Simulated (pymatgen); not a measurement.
# X-ray and neutron powder patterns of CaB₂N₂H₁₀

CaB₂N₂H₁₀ (space group C2, No. 5), with a = 9.060 Å, b = 4.473 Å, c = 6.354 Å and β = 93.4° (computed by DFT). The two patterns below are simulations from the same structure, for Cu Kα₁ radiation (1.5406 Å) and neutrons of 1.225 Å (without magnetic scattering). The axis d doesn’t depend on the wavelength, so lines of the same planes stand at the same place.

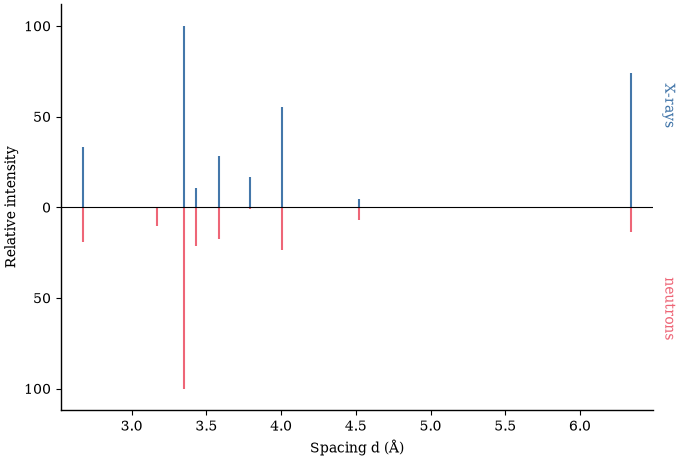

(111), at d = 3.349 Å, is the strongest line with both in the range shown. (001) goes from 74 % with X-rays to 14 % with neutrons. X-rays scatter from electrons, so Ca with 20 of them outweighs H with 1, and the atoms' scattering falls off towards small d. Neutrons scatter from nuclei, without such a fall-off, and with scattering lengths that have nothing to do with the number of electrons: 4.7 fm for Ca, 9.4 fm for N, 5.3 fm for B and −3.7 fm for H. The negative sign of H means a phase opposite to that of the other nuclei. The X-ray pattern was computed with the atoms at rest, the neutron pattern with B factors of 0.3 to 0.6 Å². Both patterns are scaled to their strongest line in the range shown; lines under about 1 % are missing. The structure is taken as given: this run doesn't tell whether it is the form that the compound takes at room conditions.

Wall times of the underlying runs (pymatgen, CaB2H10N2), all on 1 thread of Arm Neoverse V1, shared host:

| run | wall time |
| --- | --- |
| X-ray powder pattern | 1.4 s |
| neutron powder pattern | 1.5 s |
